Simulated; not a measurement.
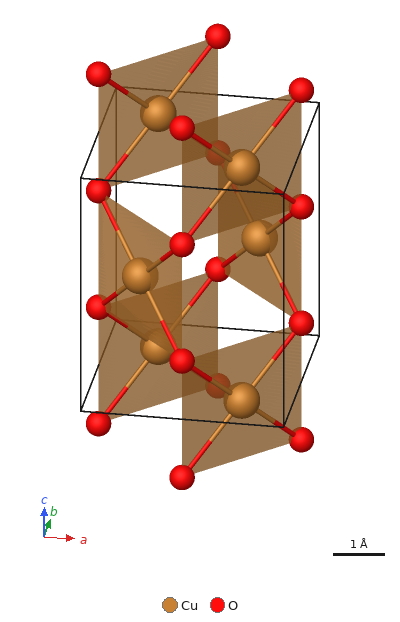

**Figure 1.** The structure as given in the input (polyhedral view of the cell of the calculation, seen at an oblique angle; polyhedra are completed across the faces of the cell). An atom can appear more than once, as a periodic image.

# Geometry relaxation of CuO (part 1 of 2)

CuO (Cccm, 8 atoms in the cell), computed with DFT r2SCAN, scalar-relativistic, plane waves, PAW, spin-polarised.

The structure derives from a Materials Project entry. It belongs to a series of runs on one base structure; here: 0 of 4 Cu sites taken by Ag, cell and atoms relaxed. Figures and captions count atoms from 1; the log counts them from 0 in places.

**The input**
```yaml
crystal:
  lattice:
    - [-4.0761183918, 0.0, 0.0]
    - [0.0, 4.0894856521, 0.0]
    - [0.0, 0.0, -5.1611180303]
  atoms:
    - { symbol: Cu, position: [0.25, 0.75, 0.0], spin: 0.69 }
    - { symbol: Cu, position: [0.75, 0.25, 0.0], spin: 0.69 }
    - { symbol: Cu, position: [0.25, 0.25, 0.5], spin: 0.69 }
    - { symbol: Cu, position: [0.75, 0.75, 0.5], spin: 0.69 }
    - { symbol: O, position: [0.0, 0.5, 0.75], spin: 0.36 }
    - { symbol: O, position: [0.5, 0.0, 0.75], spin: 0.36 }
    - { symbol: O, position: [0.0, 0.5, 0.25], spin: 0.36 }
    - { symbol: O, position: [0.5, 0.0, 0.25], spin: 0.36 }
basis:
  ecutwfc: 500
kpoints:
  mp_grid: { grid: [8, 8, 8] }
hamiltonian:
  xc: r2scan
scf:
  occupations: { method: gaussian, width: 0.1 }
output:
  forces: true
  stress: true
  eigenvalues: true
  populations: true
magnetization:
  spin_polarized: true
relax:
  adjacent_minimum: "off"
  f_tol: 0.015
  max_steps: 60
  cell: { stress_tol: 0.15 }
```

Machine: 1 thread of Intel Xeon (Granite Rapids), 96 GiB of memory available, shared host.

Launched with:
```bash
dft run input.yaml --threads 1 --pin off --max-ram 2560MiB --backend cpu --events-out ev --progress --plain --runs-dir out
```

**The program's output**
```
Engine: dft, x86_64-unknown-linux-gnu
Pseudopotentials: kind: paw
Pseudopotential: Cu, paw, valence charge 19, recommended cutoff 500 eV (meta_gga), Cu.paw
Pseudopotential: O, paw, valence charge 6, recommended cutoff 500 eV (meta_gga), O.paw
Functional definition: r2SCAN
  parameter k0 = 0.174
  parameter k1 = 0.065
  parameter a1 = 4.9479
  exchange = r2scan_x(k0 = k0, k1 = k1, a1 = a1)
  correlation = r2scan_c
Crystal: 8 atoms, lattice volume = 86.032 Å³
Basis set: ecut = 500 eV, 2163 PW (Γ), exchange–correlation on 120×120×160 points (64 copies of the dense FFT grid, shifted against one another)
Bands: 63, of which v1, the nominal top of the filled ones, is band 50 counted from 1 (49 counted from 0)
Symmetry: 16 space group operations
Space group: Cccm (ITA 66), of the structure as read, at distance tolerance 4.4e-5 Å
Magnetic group: BNS 66.491 (UNI 589), of the structure as read, at distance tolerance 4.4e-5 Å
k-points: 125 of 512
Non-local potential: Cu, projectors of the file, l = 0: 3, l = 1: 2, l = 2: 3, l = 3: 1
Non-local potential: O, projectors of the file, l = 0: 2, l = 1: 2, l = 2: 1
PAW form: soft (Blöchl's): semilocal exchange-correlation on the pseudo side does not see the compensation charge
PAW frozen core: Cu, regenerated for the run's functional (the file was generated under x = pbe(κ = 0.804, μ = 0.2195149727645171), c = pbe(β = 0.06672455060314922))
PAW frozen core: O, regenerated for the run's functional (the file was generated under x = pbe(κ = 0.804, μ = 0.2195149727645171), c = pbe(β = 0.06672455060314922))
PAW one-centre angular grid: Cu, 590 points (default); XC on 160 Gauss nodes
PAW one-centre angular grid: O, 302 points (default); XC on 160 Gauss nodes
Initial density: superposition of atomic densities (chi_scale 0.1, normalization cell, long waves kept (reshape's long-wave potential 0.00 eV rms))
Starting moments: Σ|m| = 4.2 μB on 8 of 8 sites
Initial wavefunctions: pseudopotential atomic-orbital guess
Functional: x = r2scan, c = r2scan; τ floored in thin density (d = 2e-4 eV/Å³)
iter 1 solved again at ethr=8.29e-4 eV; its pass at ethr=3.10e-3 eV (dr2=8.29e-1 eV) is discarded
SCF iter   1: F=—  HF=-28793.096911 eV  |F-HF|=—  |Δ(HF+E_count)|=         —  Δρ=5.82e-2 (↑4.09e-2 ↓5.82e-2)  dr2=8.35e-1  dr2_τ=4.98e-2  dr2_m=1.42e0  M=1.658 μB ∫|m|=1.882 μB  β_m=0.30  ethr=8.29e-4  ⟨swp⟩=1.6  Hψ=68301  notcnv=0
preconditioner: auto → Kerker (q_TF=auto, 2.798 Å⁻¹)  [metal: Δε(μ)=0.002 eV  Ē_g=13.726 eV  σ=0.100 eV  W_gap=0.01  n_scr=28 (ndim 8)  ℏωp=33.0 eV  f_vac=0.004  D(μ)=4.45/eV (n_scr^D=36)]
spin=Collinear: Kerker preconditioning applied to the charge; magnetization (m = ρ↑ − ρ↓) channel mixes plain (no charge-response kernel on spin).
SCF iter   2: F=—  HF=-28793.750314 eV  |F-HF|=—  |Δ(HF+E_count)|=   6.53e-1  Δρ=3.53e-2 (↑3.53e-2 ↓3.19e-2)  dr2=4.41e-1  dr2_τ=1.47e-2  dr2_m=5.43e-1  M=1.777 μB ∫|m|=1.964 μB  β_m=0.30  ethr=8.29e-4  ⟨swp⟩=2.1  Hψ=23501  notcnv=0  κ⁻¹=1.0e0(r=1)
SCF iter   3: F=—  HF=-28794.122466 eV  |F-HF|=—  |Δ(HF+E_count)|=   3.72e-1  Δρ=2.53e-2 (↑2.53e-2 ↓2.36e-2)  dr2=3.18e-1  dr2_τ=7.95e-3  dr2_m=2.40e-1  M=1.821 μB ∫|m|=2.004 μB  β_m=0.30  ethr=4.41e-4  ⟨swp⟩=2.0  Hψ=19449  notcnv=0  defer=292  κ⁻¹=1.7e-2(r=2)
SCF iter   4: F=—  HF=-28794.569139 eV  |F-HF|=—  |Δ(HF+E_count)|=   4.47e-1  Δρ=1.31e-2 (↑1.31e-2 ↓6.61e-3)  dr2=5.23e-2  dr2_τ=1.52e-3  dr2_m=6.66e-2  M=1.969 μB ∫|m|=2.149 μB  β_m=0.30  ethr=3.18e-4  ⟨swp⟩=2.1  Hψ=24246  notcnv=0  defer=292  κ⁻¹=1.1e-3(r=3)
SCF iter   5: F=—  HF=-28794.605784 eV  |F-HF|=—  |Δ(HF+E_count)|=   3.66e-2  Δρ=8.03e-3 (↑8.03e-3 ↓4.78e-3)  dr2=3.70e-2  dr2_τ=6.48e-4  dr2_m=2.31e-2  M=2.068 μB ∫|m|=2.243 μB  β_m=1.00  ethr=5.23e-5  ⟨swp⟩=1.5  Hψ=15137  notcnv=0  defer=509  κ⁻¹=4.5e-4(r=4)
SCF iter   6: F=—  HF=-28794.627732 eV  |F-HF|=—  |Δ(HF+E_count)|=   2.19e-2  Δρ=4.65e-3 (↑4.16e-3 ↓4.65e-3)  dr2=4.13e-2  dr2_τ=3.66e-4  dr2_m=2.96e-4  M=2.074 μB ∫|m|=2.275 μB  β_m=0.30  ethr=3.70e-5  ⟨swp⟩=2.0  Hψ=26731  notcnv=0  defer=871  κ⁻¹=3.4e-5(r=5)
SCF iter   7: F=—  HF=-28794.641110 eV  |F-HF|=—  |Δ(HF+E_count)|=   1.34e-2  Δρ=4.19e-3 (↑4.19e-3 ↓2.57e-3)  dr2=1.64e-3  dr2_τ=2.45e-4  dr2_m=8.75e-3  M=2.213 μB ∫|m|=2.404 μB  β_m=1.00  ethr=3.70e-5  ⟨swp⟩=1.5  Hψ=18145  notcnv=0  defer=1693  κ⁻¹=9.1e-6(r=6)
SCF iter   8: F=—  HF=-28794.650016 eV  |F-HF|=—  |Δ(HF+E_count)|=   8.91e-3  Δρ=3.82e-3 (↑3.82e-3 ↓3.55e-3)  dr2=2.58e-3  dr2_τ=1.91e-4  dr2_m=1.00e-2  M=2.371 μB ∫|m|=2.561 μB  β_m=1.00  ethr=1.64e-6  ⟨swp⟩=2.0  Hψ=26088  notcnv=0  defer=1693  κ⁻¹=3.8e-6(r=7)
SCF iter   9: F=—  HF=-28794.655915 eV  |F-HF|=—  |Δ(HF+E_count)|=   5.90e-3  Δρ=3.59e-3 (↑3.46e-3 ↓3.59e-3)  dr2=2.63e-3  dr2_τ=1.68e-4  dr2_m=9.15e-3  M=2.524 μB ∫|m|=2.714 μB  β_m=1.00  ethr=1.64e-6  ⟨swp⟩=2.0  Hψ=26759  notcnv=0  defer=1693  κ⁻¹=1.1e-6(r=8)
SCF iter  10: F=—  HF=-28794.663997 eV  |F-HF|=—  |Δ(HF+E_count)|=   8.08e-3  Δρ=4.42e-3 (↑3.45e-3 ↓4.42e-3)  dr2=5.48e-3  dr2_τ=1.93e-4  dr2_m=1.09e-2  M=2.687 μB ∫|m|=2.880 μB  β_m=1.00  ethr=1.64e-6  ⟨swp⟩=2.0  Hψ=26573  notcnv=0  defer=1693  κ⁻¹=1.6e-6(r=8)
SCF iter  11: F=—  HF=-28794.671728 eV  |F-HF|=—  |Δ(HF+E_count)|=   7.73e-3  Δρ=4.29e-3 (↑3.23e-3 ↓4.29e-3)  dr2=4.64e-3  dr2_τ=1.81e-4  dr2_m=1.01e-2  M=2.844 μB ∫|m|=3.043 μB  β_m=1.00  ethr=1.64e-6  ⟨swp⟩=2.0  Hψ=26719  notcnv=0  defer=1693  κ⁻¹=4.5e-7(r=8)
SCF iter  12: F=—  HF=-28794.683071 eV  |F-HF|=—  |Δ(HF+E_count)|=   1.13e-2  Δρ=3.02e-3 (↑2.86e-3 ↓3.02e-3)  dr2=4.30e-5  dr2_τ=1.57e-4  dr2_m=6.80e-3  M=2.976 μB ∫|m|=3.183 μB  β_m=1.00  ethr=1.64e-6  ⟨swp⟩=2.0  Hψ=25135  notcnv=0  defer=1693  κ⁻¹=1.5e-6(r=8)
SCF iter  13: F=—  HF=-28794.701335 eV  |F-HF|=—  |Δ(HF+E_count)|=   1.83e-2  Δρ=5.59e-3 (↑3.71e-3 ↓5.59e-3)  dr2=8.65e-3  dr2_τ=2.73e-4  dr2_m=1.53e-2  M=3.160 μB ∫|m|=3.376 μB  β_m=1.00  ethr=4.30e-8  ⟨swp⟩=2.7  Hψ=31018  notcnv=0  defer=1693  κ⁻¹=1.1e-6(r=8)
SCF iter  14: F=—  HF=-28794.710746 eV  |F-HF|=—  |Δ(HF+E_count)|=   9.41e-3  Δρ=5.90e-3 (↑3.34e-3 ↓5.90e-3)  dr2=1.96e-2  dr2_τ=2.44e-4  dr2_m=1.25e-2  M=3.325 μB ∫|m|=3.551 μB  β_m=1.00  ethr=4.30e-8  ⟨swp⟩=3.0  Hψ=31566  notcnv=0  defer=1693  κ⁻¹=6.8e-6(r=8)
SCF iter  15: F=—  HF=-28794.726796 eV  |F-HF|=—  |Δ(HF+E_count)|=   1.61e-2  Δρ=6.23e-3 (↑3.23e-3 ↓6.23e-3)  dr2=3.47e-2  dr2_τ=2.33e-4  dr2_m=9.37e-3  M=3.461 μB ∫|m|=3.702 μB  β_m=1.00  ethr=4.30e-8  ⟨swp⟩=2.8  Hψ=31563  notcnv=0  defer=1693  κ⁻¹=6.6e-7(r=8)
SCF iter  16: F=—  HF=-28794.746359 eV  |F-HF|=—  |Δ(HF+E_count)|=   1.96e-2  Δρ=6.17e-3 (↑3.49e-3 ↓6.17e-3)  dr2=4.91e-2  dr2_τ=2.15e-4  dr2_m=5.52e-3  M=3.558 μB ∫|m|=3.815 μB  β_m=1.20  ethr=4.30e-8  ⟨swp⟩=2.8  Hψ=31230  notcnv=0  defer=1693
Mixer restart at iter 16: flushing history
spin-set hold released at iteration 16 (site moments' squared step at or under half its running peak, from the soft ceiling on): the magnetisation degrees of freedom join the quasi-Newton model from the next iteration; the mixer history was flushed
SCF iter  17: F=—  HF=-28794.754427 eV  |F-HF|=—  |Δ(HF+E_count)|=   8.07e-3  Δρ=2.12e-3 (↑2.12e-3 ↓1.70e-3)  dr2=1.06e-2  dr2_τ=1.05e-4  dr2_m=2.73e-4  M=3.598 μB ∫|m|=3.871 μB  β_m=1.20  ethr=4.30e-8  ⟨swp⟩=3.0  Hψ=35822  notcnv=0  defer=1693  κ⁻¹=1.0e0(r=1)
SCF iter  18: F=—  HF=-28794.796766 eV  |F-HF|=—  |Δ(HF+E_count)|=   4.23e-2  Δρ=2.29e-3 (↑9.53e-4 ↓2.29e-3)  dr2=4.62e-3  dr2_τ=1.65e-5  dr2_m=1.24e-3  M=3.654 μB ∫|m|=3.949 μB  β_m=1.20  ethr=4.30e-8  ⟨swp⟩=3.0  Hψ=39719  notcnv=0  defer=1693  κ⁻¹=1.2e-1(r=2)
SCF iter  19: F=—  HF=-28794.809581 eV  |F-HF|=—  |Δ(HF+E_count)|=   1.28e-2  Δρ=1.53e-3 (↑6.80e-4 ↓1.53e-3)  dr2=2.57e-3  dr2_τ=1.22e-5  dr2_m=4.14e-4  M=3.691 μB ∫|m|=4.002 μB  β_m=1.20  ethr=4.30e-8  ⟨swp⟩=3.1  Hψ=32267  notcnv=0  defer=1693  κ⁻¹=4.0e-3(r=3)
SCF iter  20: F=—  HF=-28794.820306 eV  |F-HF|=—  |Δ(HF+E_count)|=   1.07e-2  Δρ=7.45e-4 (↑5.50e-4 ↓7.45e-4)  dr2=8.63e-4  dr2_τ=7.84e-6  dr2_m=5.81e-5  M=3.735 μB ∫|m|=4.064 μB  β_m=1.20  ethr=4.30e-8  ⟨swp⟩=3.0  Hψ=33267  notcnv=0  defer=1693  κ⁻¹=1.7e-3(r=4)
SCF iter  21: F=—  HF=-28794.819230 eV  |F-HF|=—  |Δ(HF+E_count)|=   1.08e-3  Δρ=1.03e-3 (↑2.75e-4 ↓1.03e-3)  dr2=6.37e-4  dr2_τ=4.72e-6  dr2_m=1.84e-4  M=3.798 μB ∫|m|=4.158 μB  β_m=1.20  ethr=4.30e-8  ⟨swp⟩=3.0  Hψ=40112  notcnv=0  defer=1693  κ⁻¹=1.6e-4(r=5)
SCF iter  22: F=—  HF=-28794.821952 eV  |F-HF|=—  |Δ(HF+E_count)|=   2.72e-3  Δρ=5.12e-4 (↑1.94e-4 ↓5.12e-4)  dr2=2.18e-4  dr2_τ=1.27e-6  dr2_m=2.33e-5  M=3.781 μB ∫|m|=4.133 μB  β_m=1.20  ethr=4.30e-8  ⟨swp⟩=2.2  Hψ=28585  notcnv=0  defer=1693  κ⁻¹=1.2e-4(r=6)
SCF iter  23: F=—  HF=-28794.822980 eV  |F-HF|=—  |Δ(HF+E_count)|=   1.03e-3  Δρ=3.45e-4 (↑1.32e-4 ↓3.45e-4)  dr2=5.05e-5  dr2_τ=5.68e-7  dr2_m=3.58e-5  M=3.769 μB ∫|m|=4.116 μB  β_m=1.20  ethr=4.30e-8  ⟨swp⟩=2.0  Hψ=26589  notcnv=0  defer=1693  κ⁻¹=7.5e-5(r=7)
SCF iter  24: F=—  HF=-28794.823048 eV  |F-HF|=—  |Δ(HF+E_count)|=   6.82e-5  Δρ=1.56e-4 (↑4.79e-5 ↓1.56e-4)  dr2=1.78e-5  dr2_τ=1.29e-7  dr2_m=4.71e-6  M=3.765 μB ∫|m|=4.110 μB  β_m=1.20  ethr=4.30e-8  ⟨swp⟩=2.0  Hψ=21384  notcnv=0  defer=1693  κ⁻¹=3.7e-5(r=8)
SCF iter  25: F=—  HF=-28794.823058 eV  |F-HF|=—  |Δ(HF+E_count)|=   1.00e-5  Δρ=5.31e-5 (↑3.74e-5 ↓5.31e-5)  dr2=1.37e-6  dr2_τ=2.28e-8  dr2_m=1.06e-6  M=3.761 μB ∫|m|=4.104 μB  β_m=1.20  ethr=1.78e-8  ⟨swp⟩=2.0  Hψ=26582  notcnv=0  defer=1693  κ⁻¹=3.0e-5(r=8)
SCF iter  26: F=—  HF=-28794.823057 eV  |F-HF|=—  |Δ(HF+E_count)|=   1.36e-6  Δρ=1.63e-5 (↑1.52e-5 ↓1.63e-5)  dr2=3.91e-7  dr2_τ=4.00e-9  dr2_m=1.25e-8  M=3.763 μB ∫|m|=4.108 μB  β_m=1.20  ethr=1.37e-9  ⟨swp⟩=2.0  Hψ=26744  notcnv=0  defer=1693  κ⁻¹=1.5e-5(r=8)
SCF iter  27: F=—  HF=-28794.823054 eV  |F-HF|=—  |Δ(HF+E_count)|=   3.12e-6  Δρ=2.94e-5 (↑2.43e-5 ↓2.94e-5)  dr2=2.84e-7  dr2_τ=6.21e-9  dr2_m=4.56e-7  M=3.764 μB ∫|m|=4.109 μB  β_m=1.20  ethr=3.91e-10  ⟨swp⟩=2.1  Hψ=25008  notcnv=0  defer=1693  κ⁻¹=8.1e-6(r=8)
SCF iter  28: F=-28794.823062 eV  HF=-28794.823062 eV  |F-HF|=1.12e-7  |Δ(HF+E_count)|=   8.69e-6  Δρ=3.91e-6 (↑3.64e-6 ↓3.91e-6)  dr2=1.96e-8  dr2_τ=3.75e-10  dr2_m=1.14e-9  M=3.762 μB ∫|m|=4.106 μB  ethr=1.00e-10  ⟨swp⟩=6.9  Hψ=72681  notcnv=0
SCF 1 converged in 28 iterations: F = -28794.823062 eV  dr2 = 1.96e-8
  greatest PAW one-centre occupation: 1.000 electrons in one spin orbital (limit 2), on the Cu atom at site 3 (counted from 0), in its partial waves of l = 0
relax step   1: F+E_penalty+E_count = -28794.82306244 eV  Δ(F+E_penalty+E_count) = +0.000e0 eV  max|allowed force component| = 7.806e-18 eV/Å  Δτ_max = 0.0000 Å  P = -0.012 GPa  Ω = 86.032 Å³  (28 SCF iters, dr2 threshold 1.00e-7 eV, accepted)
Initial density: handed on by an earlier stage of this run
Starting moments: Σ|m| = 4.2 μB on 8 of 8 sites; this step starts from the density that it was given
Initial wavefunctions: pseudopotential atomic-orbital guess (no wavefunctions were taken with the density)
iter 1 solved again at ethr=8.59e-8 eV; its pass at ethr=3.10e-3 eV (dr2=8.59e-5 eV) is discarded
SCF iter   1: F=—  HF=-28794.823062 eV  |F-HF|=—  |Δ(HF+E_count)|=         —  Δρ=3.88e-6 (↑3.77e-6 ↓3.88e-6)  dr2=2.03e-8  dr2_τ=3.54e-10  dr2_m=9.51e-10  M=3.762 μB ∫|m|=4.106 μB  β_m=1.20  ethr=8.59e-8  ⟨swp⟩=3.0  Hψ=92216  notcnv=0
eigensolver tolerance schedule: the retry pair's looser diagonalisation over-reported the residual by 4231.13 of it (diagonalisation noise at 0.13 of the residual, at the tolerance the schedule requests for it); recorded, not acted on — ethr = c·dr2/N_el stays at c = 1.0e-1
preconditioner: auto → Kerker (q_TF=auto, 2.798 Å⁻¹)  [metal: Δε(μ)=0.028 eV  Ē_g=13.682 eV  σ=0.100 eV  W_gap=0.16  n_scr=28 (ndim 8)  ℏωp=33.0 eV  f_vac=0.049  D(μ)=1.24/eV (n_scr^D=6)]
spin=Collinear: Kerker preconditioning applied to the charge; magnetization (m = ρ↑ − ρ↓) channel mixes plain (no charge-response kernel on spin).
SCF iter   2: F=—  HF=-28794.823062 eV  |F-HF|=—  |Δ(HF+E_count)|=   4.50e-7  Δρ=3.30e-6 (↑3.30e-6 ↓2.93e-6)  dr2=9.08e-9  dr2_τ=2.62e-10  dr2_m=2.23e-9  M=3.762 μB ∫|m|=4.106 μB  β_m=1.20  ethr=2.03e-11  ⟨swp⟩=2.1  Hψ=28490  notcnv=0  κ⁻¹=1.0e0(r=1)
SCF iter   3: F=—  HF=-28794.823062 eV  |F-HF|=—  |Δ(HF+E_count)|=   2.85e-8  Δρ=2.83e-6 (↑2.27e-6 ↓2.83e-6)  dr2=7.71e-9  dr2_τ=1.23e-10  dr2_m=1.13e-9  M=3.762 μB ∫|m|=4.106 μB  β_m=1.20  ethr=9.08e-12  ⟨swp⟩=2.0  Hψ=22682  notcnv=0  κ⁻¹=1.5e-1(r=2)
SCF iter   4: F=—  HF=-28794.823062 eV  |F-HF|=—  |Δ(HF+E_count)|=   2.37e-8  Δρ=2.54e-6 (↑1.93e-6 ↓2.54e-6)  dr2=6.80e-9  dr2_τ=7.80e-11  dr2_m=8.66e-10  M=3.762 μB ∫|m|=4.106 μB  β_m=1.20  ethr=7.71e-12  ⟨swp⟩=2.4  Hψ=25314  notcnv=0  κ⁻¹=1.9e-2(r=3)
SCF iter   5: F=—  HF=-28794.823062 eV  |F-HF|=—  |Δ(HF+E_count)|=   3.86e-8  Δρ=1.38e-6 (↑1.07e-6 ↓1.38e-6)  dr2=2.24e-9  dr2_τ=3.42e-11  dr2_m=2.18e-10  M=3.762 μB ∫|m|=4.106 μB  β_m=1.20  ethr=6.80e-12  ⟨swp⟩=2.0  Hψ=26032  notcnv=0  κ⁻¹=5.1e-3(r=4)
SCF iter   6: F=—  HF=-28794.823062 eV  |F-HF|=—  |Δ(HF+E_count)|=   1.21e-8  Δρ=7.22e-7 (↑6.01e-7 ↓7.22e-7)  dr2=8.21e-10  dr2_τ=8.94e-12  dr2_m=6.91e-11  M=3.762 μB ∫|m|=4.106 μB  β_m=1.20  ethr=2.24e-12  ⟨swp⟩=2.0  Hψ=26541  notcnv=0  κ⁻¹=4.6e-3(r=5)
SCF iter   7: F=-28794.823062 eV  HF=-28794.823062 eV  |F-HF|=3.71e-10  |Δ(HF+E_count)|=   1.72e-9  Δρ=4.66e-7 (↑2.83e-7 ↓4.66e-7)  dr2=1.54e-10  dr2_τ=1.27e-12  dr2_m=1.26e-11  M=3.762 μB ∫|m|=4.106 μB  ethr=1.00e-12  ⟨swp⟩=4.2  Hψ=45456  notcnv=0
SCF 2 converged in 7 iterations: F = -28794.823062 eV  dr2 = 1.54e-10
relax step   2: F+E_penalty+E_count = -28794.82306250 eV  Δ(F+E_penalty+E_count) = -5.317e-8 eV  max|allowed force component| = 8.674e-18 eV/Å  Δτ_max = 0.0000 Å  P = -0.012 GPa  Ω = 86.032 Å³  stress off target by 3.64e-2 GPa  SCF on the basis re-selected at this cell (its energy is not comparable with the rows above)  (7 SCF iters)
```

Cost: the r2SCAN cell relaxation behind this (8 atoms in its input) took 4.8 min of wall time on one thread of Intel Xeon 6975P-C (Granite Rapids). The machine was shared, so the time is rough. The program was a development build.
